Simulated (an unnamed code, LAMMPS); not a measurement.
## Glassy 73GeO2-27Al2O3 (mol %) (117 atoms) in motion

Aim: follow glassy 73GeO2-27Al2O3 (mol %) (117 atoms) for a short time with forces from DFT, then look at structure and electrons in the last frame.

Method: Kohn-Sham DFT, LDA, PAW (set soft_2), plane waves, in the unnamed code.

**1. The starting structure**

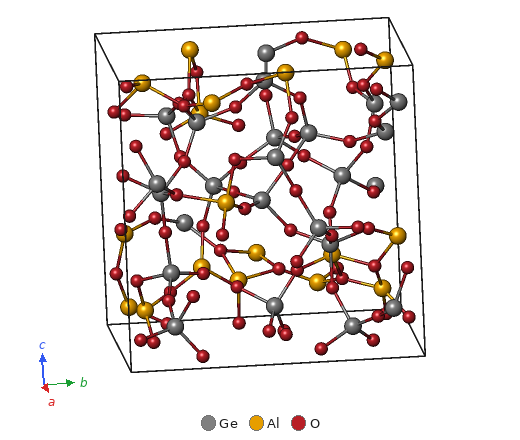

The starting structure, seen slightly off an axis (germanium grey, aluminium orange, oxygen red). Bonds to atoms that aren't drawn are left out. Some periodic images of atoms are drawn too.

The cell holds 117 atoms: 24 Ge, 18 Al and 75 O. Its edges and angles: a = 11.752 Å, b = 11.752 Å, c = 11.752 Å, α = 90.0°, β = 90.0°, γ = 90.0°. 117 atoms (24 Ge, 18 Al, 75 O) placed at random at 3.46 g/cm³, melted at 4000 K for 10 ps at fixed volume with the Morse and Coulomb pair potential with partial charges (Pedone, Malavasi, Menziani, Cormack and Segre, J. Phys. Chem. B 110, 11780 (2006)). Quenched from 4000 K to 300 K at 10 K/ps and fixed volume, held 10 ps at zero pressure.

Limits known from the start: The quench rate of 10 K/ps is many orders above laboratory rates, so the cell is likely richer in defects and strain than a real sample. The starting topology of bonds comes from the classical model. The Brillouin zone is sampled at Γ only, in a cell whose shortest periodic width is 12 Å.

**2. The classical run that made the cell**

A classical potential makes the cell.

This step: classical MD, Morse and Coulomb pair potential with partial charges (Pedone, Malavasi, Menziani, Cormack and Segre, J. Phys. Chem. B 110, 11780 (2006)) (LAMMPS 22 Jul 2025 - Update 4).

in.lmp

```
# melt-quench of Ge24Al18O75
units metal
atom_style charge
boundary p p p
region box block 0 11.8026 0 11.8026 0 11.8026
create_box 3 box
mass 1 72.6300   # Ge
mass 2 26.9815   # Al
mass 3 15.9990   # O
create_atoms 1 random 24 562611 NULL overlap 1.5 maxtry 2000
create_atoms 2 random 18 562618 NULL overlap 1.5 maxtry 2000
create_atoms 3 random 75 562625 NULL overlap 1.5 maxtry 2000
pair_style hybrid/overlay pedone 5.5 coul/long 8.0
pair_coeff * * coul/long
pair_coeff 1 3 pedone 0.158118 2.294230 2.261313 5   # Ge-O
pair_coeff 2 3 pedone 0.361581 1.900442 2.164818 0.9   # Al-O
pair_coeff 3 3 pedone 0.042395 1.379316 3.618701 22   # O-O
set type 1 charge 2.4
set type 2 charge 1.8
set type 3 charge -1.2
kspace_style pppm 1.0e-4
neigh_modify delay 0 every 1 check yes
thermo_style custom step time temp pe press density
thermo_modify norm yes
timestep 0.002
thermo 100
min_style cg
minimize 1e-4 1e-4 200 2000
reset_timestep 0
velocity all create 4000 562612 mom yes dist gaussian
fix lim all nve/limit 0.05
fix lan all langevin 4000 4000 0.2 562613 zero yes
thermo 500
run 1000 post no
# [... 7 lines left out ...]
fix md all nvt temp 4000 300 0.2
run 185000 post no
unfix md
thermo 1666
fix md all npt temp 300 300 0.2 iso 0 0 2
run 5000 post no
unfix md
write_dump all custom glass.dump id type xs ys zs modify sort id
```

On the command line:

```
$ lmp -in in.lmp -log none -nocite
```

The program printed:

```text
LAMMPS (22 Jul 2025 - Update 4)
Created orthogonal box = (0 0 0) to (11.8026 11.8026 11.8026)
Created 24 atoms
Created 18 atoms
Created 75 atoms
PPPM initialization ...
  G vector (1/distance) = 0.37501971
  grid = 12 12 12
  estimated relative force accuracy = 8.5505304e-05
   Step          Time           Temp          PotEng         Press         Density
         0   0              0              0.30920782     665432.73      3.4629562
        93   0.186          0             -15.155533     -18219.439      3.4629562
Minimization stats:
  Stopping criterion = energy tolerance
  Energy initial, next-to-last, final =
     0.309207817745889  -15.1540715102521  -15.1555332187476
  Force two-norm initial, final = 370.34482 3.0086636
  Iterations, force evaluations = 93 126
   Step          Time           Temp          PotEng         Press         Density
[... 7 lines left out ...]
      2499   4.998          4034.9235     -14.632838      542.58217      3.4629562
      3332   6.664          4493.464      -14.561984      20563.847      3.4629562
      4165   8.33           4243.4895     -14.691465      16460.375      3.4629562
      4998   9.996          4000.3484     -14.608191      16439.307      3.4629562
      5831   11.662         3669.6985     -14.555705      5110.2621      3.4629562
[... 1 line left out ...]
   Step          Time           Temp          PotEng         Press         Density
[... 12 lines left out ...]
   Step          Time           Temp          PotEng         Press         Density
[... 1 line left out ...]
    191590   383.18         299.50992     -15.323719      5502.4348      3.5060342
    193256   386.512        321.16178     -15.324322      5937.1322      3.5381136
    194922   389.844        299.305       -15.325441     -5709.2481      3.5041116
    196000   392            276.95592     -15.324149      1107.3738      3.5076518
```

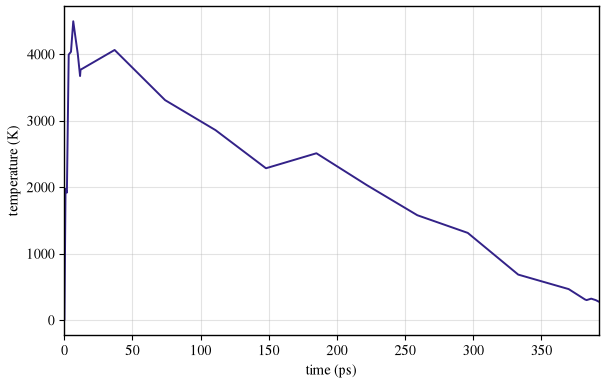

Temperature, plotted against time.

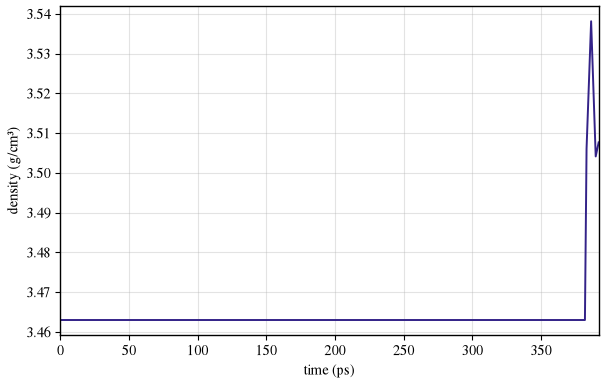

Density, plotted against time.

**3. Dynamics started at 400 K**

A Nosé–Hoover thermostat steers the temperature while disturbing the dynamics little. The time step is 1.0 fs.

input.yaml

```yaml
crystal:
  lattice:
    - [11.75225, 0.0, 0.0]
    - [0.0, 11.75225, 0.0]
    - [0.0, 0.0, 11.75225]
  atoms:
    - { symbol: Ge, position: [0.36902, 0.35407, 0.51785] }
    - { symbol: Ge, position: [0.06504, 0.27237, 0.34527] }
    - { symbol: Ge, position: [0.30016, 0.91776, 0.75755] }
    - { symbol: Ge, position: [0.32589, 0.20748, 0.75913] }
    - { symbol: Ge, position: [0.54467, 0.6708, 0.7107] }
    - { symbol: Ge, position: [0.26086, 0.79986, 0.51054] }
    - { symbol: Ge, position: [0.65656, 0.92307, 0.71979] }
    - { symbol: Ge, position: [0.90302, 0.16325, 0.13207] }
    - { symbol: Ge, position: [0.62281, 0.49663, 0.50228] }
    - { symbol: Ge, position: [0.94775, 0.90395, 0.16216] }
    - { symbol: Ge, position: [0.64847, 0.1763, 0.2738] }
    - { symbol: Ge, position: [0.44441, 0.53794, 0.10721] }
    - { symbol: Ge, position: [0.26492, 0.57655, 0.65421] }
    - { symbol: Ge, position: [0.651, 0.71986, 0.3436] }
    - { symbol: Ge, position: [0.21685, 0.56277, 0.93746] }
    - { symbol: Ge, position: [0.95484, 0.1184, 0.63379] }
    - { symbol: Ge, position: [0.70782, 0.78093, 0.06745] }
    - { symbol: Ge, position: [0.94181, 0.52555, 0.70026] }
    - { symbol: Ge, position: [0.92018, 0.663, 0.4461] }
    - { symbol: Ge, position: [0.5974, 0.28895, 0.77799] }
    - { symbol: Ge, position: [0.87829, 0.95548, 0.85619] }
    - { symbol: Ge, position: [0.64424, 0.52057, 0.91579] }
    - { symbol: Ge, position: [0.69701, 0.14947, 0.55832] }
    - { symbol: Ge, position: [0.02388, 0.92907, 0.42965] }
    - { symbol: Al, position: [0.46712, 0.09576, 0.12007] }
    - { symbol: Al, position: [0.1027, 0.33672, 0.72248] }
    - { symbol: Al, position: [0.49896, 0.9618, 0.33326] }
    - { symbol: Al, position: [0.37691, 0.74524, 0.26202] }
    - { symbol: Al, position: [0.85449, 0.32344, 0.88394] }
    - { symbol: Al, position: [0.49853, 0.94425, 0.93797] }
    - { symbol: Al, position: [0.67734, 0.10355, 0.93546] }
    - { symbol: Al, position: [0.02963, 0.51532, 0.2234] }
    - { symbol: Al, position: [0.2466, 0.05385, 0.35008] }
    - { symbol: Al, position: [0.41238, 0.2983, 0.24858] }
    - { symbol: Al, position: [0.11831, 0.3119, 0.94662] }
    - { symbol: Al, position: [0.21986, 0.43556, 0.16427] }
    - { symbol: Al, position: [0.11154, 0.83248, 0.91751] }
    - { symbol: Al, position: [0.88408, 0.57585, 0.97944] }
    - { symbol: Al, position: [0.86471, 0.35666, 0.54125] }
    - { symbol: Al, position: [0.14111, 0.71003, 0.12888] }
    - { symbol: Al, position: [0.14201, 0.06591, 0.08007] }
    - { symbol: Al, position: [0.30318, 0.91693, 0.12365] }
    - { symbol: O, position: [0.80815, 0.03996, 0.94882] }
    - { symbol: O, position: [0.16962, 0.4352, 0.00898] }
    - { symbol: O, position: [0.39115, 0.99614, 0.03451] }
    - { symbol: O, position: [0.4584, 0.24187, 0.82265] }
    - { symbol: O, position: [0.84027, 0.19177, 0.5736] }
    - { symbol: O, position: [0.21486, 0.02206, 0.20893] }
    - { symbol: O, position: [0.26186, 0.78502, 0.15797] }
    - { symbol: O, position: [0.15725, 0.16624, 0.38287] }
    - { symbol: O, position: [0.14711, 0.6917, 0.97173] }
    - { symbol: O, position: [0.59781, 0.64279, 0.84176] }
    - { symbol: O, position: [0.56374, 0.29135, 0.25209] }
    - { symbol: O, position: [0.93522, 0.05327, 0.7635] }
    - { symbol: O, position: [0.30001, 0.06743, 0.76671] }
    - { symbol: O, position: [0.11704, 0.38652, 0.25308] }
    - { symbol: O, position: [0.5831, 0.85706, 0.37889] }
    - { symbol: O, position: [0.9901, 0.79107, 0.45324] }
    - { symbol: O, position: [0.56991, 0.50624, 0.04309] }
    - { symbol: O, position: [0.69229, 0.02316, 0.62348] }
    - { symbol: O, position: [0.98902, 0.03747, 0.10674] }
    - { symbol: O, position: [0.38284, 0.03212, 0.38811] }
    - { symbol: O, position: [0.41167, 0.87382, 0.84217] }
    - { symbol: O, position: [0.00565, 0.34013, 0.84978] }
    - { symbol: O, position: [0.96148, 0.53357, 0.09418] }
    - { symbol: O, position: [0.13344, 0.19361, 0.01411] }
    - { symbol: O, position: [0.5716, 0.1126, 0.02677] }
    - { symbol: O, position: [0.97922, 0.87516, 0.92098] }
    - { symbol: O, position: [0.71435, 0.23881, 0.85576] }
    - { symbol: O, position: [0.37088, 0.19143, 0.16194] }
    - { symbol: O, position: [0.17908, 0.85471, 0.79774] }
    - { symbol: O, position: [0.89068, 0.2534, 0.02301] }
    - { symbol: O, position: [0.96067, 0.95552, 0.30031] }
    - { symbol: O, position: [0.97338, 0.22322, 0.24401] }
    - { symbol: O, position: [0.05949, 0.22412, 0.65362] }
    - { symbol: O, position: [0.03276, 0.78665, 0.15584] }
    - { symbol: O, position: [0.35269, 0.31288, 0.37872] }
    - { symbol: O, position: [0.93042, 0.58719, 0.8316] }
    [... 33 atom lines left out ...]
    - { symbol: O, position: [0.74976, 0.42796, 0.498] }
    - { symbol: O, position: [0.42533, 0.62094, 0.22239] }
    - { symbol: O, position: [0.5796, 0.80682, 0.67989] }
    - { symbol: O, position: [0.34506, 0.57382, 0.00375] }
    - { symbol: O, position: [0.36432, 0.41925, 0.16639] }
    - { symbol: O, position: [0.07143, 0.46981, 0.67099] }
kpoints:
  mp_grid: { grid: [1, 1, 1] }
hamiltonian:
  xc: lda
scf:
  occupations: { method: fixed }
output:
  forces: true
md:
  timestep: 1.0
  n_steps: 102
  ensemble: nvt_nose_hoover
  temperature: 400
  initial_velocities: maxwell_boltzmann
  seed: 4798
```

On the command line:

```
$ dft run input.yaml --threads 4 --pin off --max-ram 8192MiB --backend cpu --events-out ev --progress --plain --runs-dir out
```

The program printed:

```text
Warning: md: disabling space-group detection — thermal motion breaks the input geometry's symmetry, so no spatial operation reduces the k-mesh or symmetrises the density; time reversal is kept, so that k and −k are solved as one point where they differ and the mesh holds both, and exact exchange and, on two spinor components, a DFT+U term hold to it where the run has them: [...]
Engine: dft, aarch64-unknown-linux-gnu
Pseudopotentials: kind: paw
Pseudopotential: Ge, paw, valence charge 14, recommended cutoff 420 eV (normal), Ge.paw
Pseudopotential: Al, paw, valence charge 3, recommended cutoff 420 eV (normal), Al.paw
Pseudopotential: O, paw, valence charge 6, recommended cutoff 420 eV (normal), O.paw
[... 3 lines on functional and potentials left out ...]
Crystal: 117 atoms, lattice volume = 1623.166 Å³
Basis set: ecut = 420 eV, 31559 PW (Γ)
Bands: 537, of which v1, the nominal top of the filled ones, is band 420 counted from 1 (419 counted from 0)
Symmetry: 1 space group operations
k-points: 1
[... 10 lines on functional and potentials left out ...]
Initial density: superposition of atomic densities (neutral atoms: chi_scale 0, normalization atom), corrected by the library's trained network
Initial wavefunctions: pseudopotential atomic-orbital guess
Functional: x = slater, c = lda
SCF iter   1: F=—  HF=-152095.328357 eV  |F-HF|=—  |Δ(HF+E_count)|=         —  Δρ=1.44e-2  dr2=3.08e0  ethr=1.77e-3  ⟨swp⟩=5.0  Hψ=1639  notcnv=0  defer=114
preconditioner: auto → Resta (q_TF=auto, 2.445 Å⁻¹)  ε∞=2.9  [insulator: Δε(μ)=2.083 eV  Ē_g=19.553 eV  n_scr=388 (ndim 8)  ℏωp=26.7 eV  f_vac=0.192  ε∞_Penn≈2.9]
SCF iter   2: F=—  HF=-152094.439164 eV  |F-HF|=—  |Δ(HF+E_count)|=   8.89e-1  Δρ=3.74e-3  dr2=9.18e-2  ethr=3.67e-4  ⟨swp⟩=2.0  Hψ=783  notcnv=0  defer=115
SCF iter   3: F=—  HF=-152094.411689 eV  |F-HF|=—  |Δ(HF+E_count)|=   2.75e-2  Δρ=1.61e-3  dr2=3.06e-2  ethr=1.09e-5  ⟨swp⟩=2.0  Hψ=671  notcnv=0  defer=115
SCF iter   4: F=—  HF=-152094.406551 eV  |F-HF|=—  |Δ(HF+E_count)|=   5.14e-3  Δρ=9.54e-4  dr2=1.13e-2  ethr=3.65e-6  ⟨swp⟩=2.0  Hψ=847  notcnv=0  defer=115
SCF iter   5: F=—  HF=-152094.402503 eV  |F-HF|=—  |Δ(HF+E_count)|=   4.05e-3  Δρ=1.84e-4  dr2=5.97e-4  ethr=1.34e-6  ⟨swp⟩=2.0  Hψ=847  notcnv=0  defer=115
SCF iter   6: F=—  HF=-152094.402397 eV  |F-HF|=—  |Δ(HF+E_count)|=   1.06e-4  Δρ=7.35e-5  dr2=1.03e-4  ethr=7.11e-8  ⟨swp⟩=2.0  Hψ=845  notcnv=0  defer=113
SCF iter   7: F=—  HF=-152094.402407 eV  |F-HF|=—  |Δ(HF+E_count)|=   1.01e-5  Δρ=1.81e-5  dr2=6.54e-6  ethr=1.23e-8  ⟨swp⟩=2.0  Hψ=662  notcnv=0  defer=112
SCF iter   8: F=—  HF=-152094.402380 eV  |F-HF|=—  |Δ(HF+E_count)|=   2.69e-5  Δρ=1.30e-5  dr2=2.50e-6  ethr=7.78e-10  ⟨swp⟩=2.0  Hψ=819  notcnv=0  defer=112
SCF iter   9: F=—  HF=-152094.402380 eV  |F-HF|=—  |Δ(HF+E_count)|=   2.87e-8  Δρ=3.20e-6  dr2=1.96e-7  ethr=2.97e-10  ⟨swp⟩=2.0  Hψ=707  notcnv=0  defer=112
SCF iter  10: F=-152094.402381 eV  HF=-152094.402381 eV  |F-HF|=7.83e-9  |Δ(HF+E_count)|=   1.46e-7  Δρ=1.64e-6  dr2=4.17e-8  ethr=1.19e-11  ⟨swp⟩=4.0  Hψ=1493  notcnv=0
SCF 1 converged in 10 iterations: F = -152094.402381 eV  dr2 = 4.17e-8
[... from here on, the SCF cycles and remarks between the steps are left out, and one step in 2 is shown ...]
md step     0: t =     0.00 fs  T =   400.0 K  F+E_penalty+E_count = -152094.40238052 eV  E_kin = 5.997664 eV  conserved = -152088.40471657 eV  (10 SCF iters)
md step     1: t =     1.00 fs  T =   398.3 K  F+E_penalty+E_count = -152094.37641075 eV  E_kin = 5.971828 eV  conserved = -152088.40458342 eV  (8 SCF iters)
md step     3: t =     3.00 fs  T =   405.0 K  F+E_penalty+E_count = -152094.47844648 eV  E_kin = 6.073369 eV  conserved = -152088.40508635 eV  (8 SCF iters)
md step     5: t =     5.00 fs  T =   423.4 K  F+E_penalty+E_count = -152094.75428201 eV  E_kin = 6.347846 eV  conserved = -152088.40637527 eV  (4 SCF iters)
md step     7: t =     7.00 fs  T =   448.0 K  F+E_penalty+E_count = -152095.12540743 eV  E_kin = 6.717135 eV  conserved = -152088.40782496 eV  (3 SCF iters)
md step     9: t =     9.00 fs  T =   473.0 K  F+E_penalty+E_count = -152095.50228845 eV  E_kin = 7.091946 eV  conserved = -152088.40881934 eV  (3 SCF iters)
md step    11: t =    11.00 fs  T =   494.1 K  F+E_penalty+E_count = -152095.82211709 eV  E_kin = 7.409286 eV  conserved = -152088.40912130 eV  (4 SCF iters)
md step    13: t =    13.00 fs  T =   510.1 K  F+E_penalty+E_count = -152096.06416645 eV  E_kin = 7.647856 eV  conserved = -152088.40891265 eV  (3 SCF iters)
md step    15: t =    15.00 fs  T =   521.4 K  F+E_penalty+E_count = -152096.23890856 eV  E_kin = 7.817401 eV  conserved = -152088.40861551 eV  (4 SCF iters)
md step    17: t =    17.00 fs  T =   529.2 K  F+E_penalty+E_count = -152096.36374397 eV  E_kin = 7.934814 eV  conserved = -152088.40851681 eV  (3 SCF iters)
md step    19: t =    19.00 fs  T =   533.9 K  F+E_penalty+E_count = -152096.44437259 eV  E_kin = 8.005641 eV  conserved = -152088.40862391 eV  (3 SCF iters)
md step    21: t =    21.00 fs  T =   535.1 K  F+E_penalty+E_count = -152096.47388073 eV  E_kin = 8.023106 eV  conserved = -152088.40873885 eV  (4 SCF iters)
md step    23: t =    23.00 fs  T =   532.1 K  F+E_penalty+E_count = -152096.44294467 eV  E_kin = 7.978037 eV  conserved = -152088.40875930 eV  (4 SCF iters)
md step    25: t =    25.00 fs  T =   524.6 K  F+E_penalty+E_count = -152096.34645345 eV  E_kin = 7.865484 eV  conserved = -152088.40870317 eV  (4 SCF iters)
[...]
md step    95: t =    95.00 fs  T =   420.4 K  F+E_penalty+E_count = -152095.76623813 eV  E_kin = 6.303452 eV  conserved = -152088.40766723 eV  (4 SCF iters)
md step    97: t =    97.00 fs  T =   427.5 K  F+E_penalty+E_count = -152095.90124461 eV  E_kin = 6.409727 eV  conserved = -152088.40855433 eV  (4 SCF iters)
md step    99: t =    99.00 fs  T =   434.8 K  F+E_penalty+E_count = -152096.03904427 eV  E_kin = 6.519389 eV  conserved = -152088.40915897 eV  (3 SCF iters)
md step   101: t =   101.00 fs  T =   440.0 K  F+E_penalty+E_count = -152096.14420866 eV  E_kin = 6.597365 eV  conserved = -152088.40913564 eV  (4 SCF iters)
md step   102: t =   102.00 fs  T =   441.7 K  F+E_penalty+E_count = -152096.18357265 eV  E_kin = 6.623472 eV  conserved = -152088.40893719 eV  (9 SCF iters)
SCF converged after 9 iterations
Free energy (F): -152096.183573 eV
Harris-Foulkes:  -152096.183573 eV  (|F-HF|=5.65e-9)
Internal energy: -152096.183573 eV  (E = F + TS)
E sigma→0 (E₀):  -152096.183573 eV
Fermi energy:    3.469538 eV
--- Per-component energies (eV) ---
  E_band       = -7028.912474
  E_kinetic    = 16247.900578
  E_local      = -113277.870102  (includes V_loc(G=0)·N_el)
  E_nonlocal   = 14237.635080
  E_hartree    = 47763.431192
  E_xc         = -7900.993666
  E_vxc        = -9026.511454  (∫ρ·V_xc dr)
  E_paw        = -65799.077214  (= ΣΔE_a)
  E_vpaw       = -10737.129466  (= ΣTr[D̂ρ^β])
  E_aug_tail   = 0.197042  (compensation charges beyond the density's cutoff)
  E_ewald      = -43421.478320
  E_core_change = 54.071838  (= ΣΔE_core)
  E_smearing   = -0.000000  (= −TS)
  E_closure    = 0.000000  (closes the sum)
  Σ components = -152096.183573   (vs F -152096.183573, Δ=0.00e0)
--- Forces (eV/Å), atoms counted from 1 ---
  atom   1  Ge    -3.02002620     0.62660696    -0.58240944
  atom   2  Ge     1.91025991    -0.08512876    -1.00278415
  atom   3  Ge    -1.09852764    -0.27548238    -2.64636935
  atom   4  Ge     0.81093517     3.41035216    -0.33660992
  atom   5  Ge     4.03211678     1.25429749     1.28935104
  atom   6  Ge    -0.72126871    -0.20944738     0.20220391
  atom   7  Ge    -1.03088193     0.67722166    -0.05082563
  atom   8  Ge    -1.15851523    -0.40660146     1.31618332
  atom   9  Ge     4.02676605     1.47497757    -1.12570631
  atom  10  Ge     1.94612734    -0.72652389     1.25609265
  atom  11  Ge     0.12129860     0.48622357    -2.40194178
  atom  12  Ge    -0.26154039     1.63115869    -0.18249199
  atom  13  Ge    -1.57221008     0.47495286     0.93452294
  atom  14  Ge    -0.37193636    -0.67672090    -0.17165023
[...]
atom 116  O     -0.02431400    -1.18624632     0.57504966
  atom 117  O      0.33789857    -0.75830510    -0.96694161
  max |Σ_I F_I| component: 2.61e-4 eV/Å
--- MD trajectory: 102 steps, t = 0.0 → 102.0 fs ---
  final state: T = 441.7 K   F+E_penalty+E_count = -152096.18357265 eV   E_kin = 6.623472 eV
  conserved energy: peak-to-peak 5.449e-3 eV (4.657e-5 eV/atom) over 102.0 fs
```

Wall time 25 min (4 threads of Arm Neoverse V1, shared host); peak memory 2.5 GiB.

In the SCF lines HF is the Harris–Foulkes energy and dr2 the Hartree energy of the density residual, in eV; the loop may stop once dr2 is under the threshold and the program's other checks hold. Hψ counts applications of the Hamiltonian.

The program notes that it switched symmetry off.

[end of part 1 of 3]

[Logs are printed without paths, hosts, clocks, repeated set-up lines and the standing remarks that a program may print on its own settings, such as how far it seeks lower states.]

[Hosts, paths, dates, database ids (printed as entryN), source tags and the programs' standing remarks are cut or masked in the printed files.]
